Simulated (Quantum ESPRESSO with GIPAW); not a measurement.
# Reading a static ⁸⁹Y powder pattern: YOF

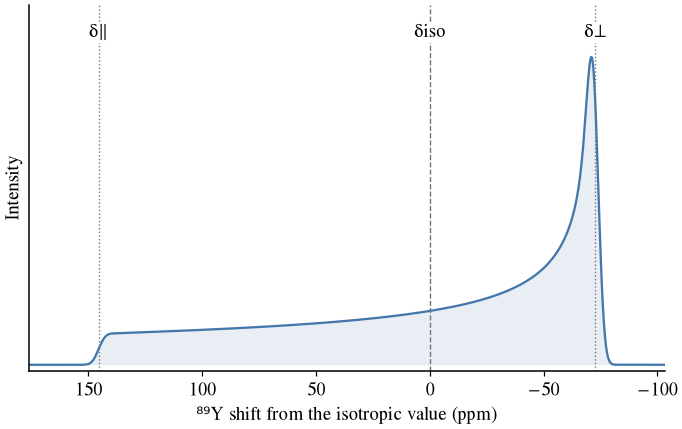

YOF (space group R3̄m, No. 166). GIPAW with PBEsol, as programmed for Quantum ESPRESSO, gave the shielding tensors, after atoms and cell had been relaxed. The plot shows what the Y site would give in a powder that doesn't spin, from the shielding tensor alone; couplings to other nuclei are left out, and 5.5 ppm of broadening is added. No reference line is used, so all values count from the isotropic shift.

Each Y atom has four F and four O at 2.25 to 2.42 Å. Two of the three principal shifts coincide, so the pattern has one high edge at δ⊥ = −72.8 ppm, where the field lies across the unique axis, and runs out at δ∥ = 145.5 ppm, where it lies along it. Far more crystallites have the axis across the field than along it, which is why the edge at δ⊥ is the high one. The span is 218.3 ppm and the skew −1.00. Fast spinning at the magic angle would gather all this into one line at zero, the mean of the three.

Unless a measurement is named, the values are calculated.

Measured cost of this study's runs, whether or not they are used above (PBEsol, YOF, 6 atoms, k-mesh 5×5×5, cutoff 55 Ry), all on 4 MPI ranks of Arm Neoverse V2, shared host:

| program | run | wall time |
| --- | --- | --- |
| Quantum ESPRESSO's pw.x | SCF | 45 s |
| Quantum ESPRESSO's gipaw.x | NMR shieldings | 8.9 min |

Each time is that of one step. Some steps read the files of earlier runs, which need not all be listed here.

[This study's Quantum ESPRESSO runs used a patched development version (8.0dev).]
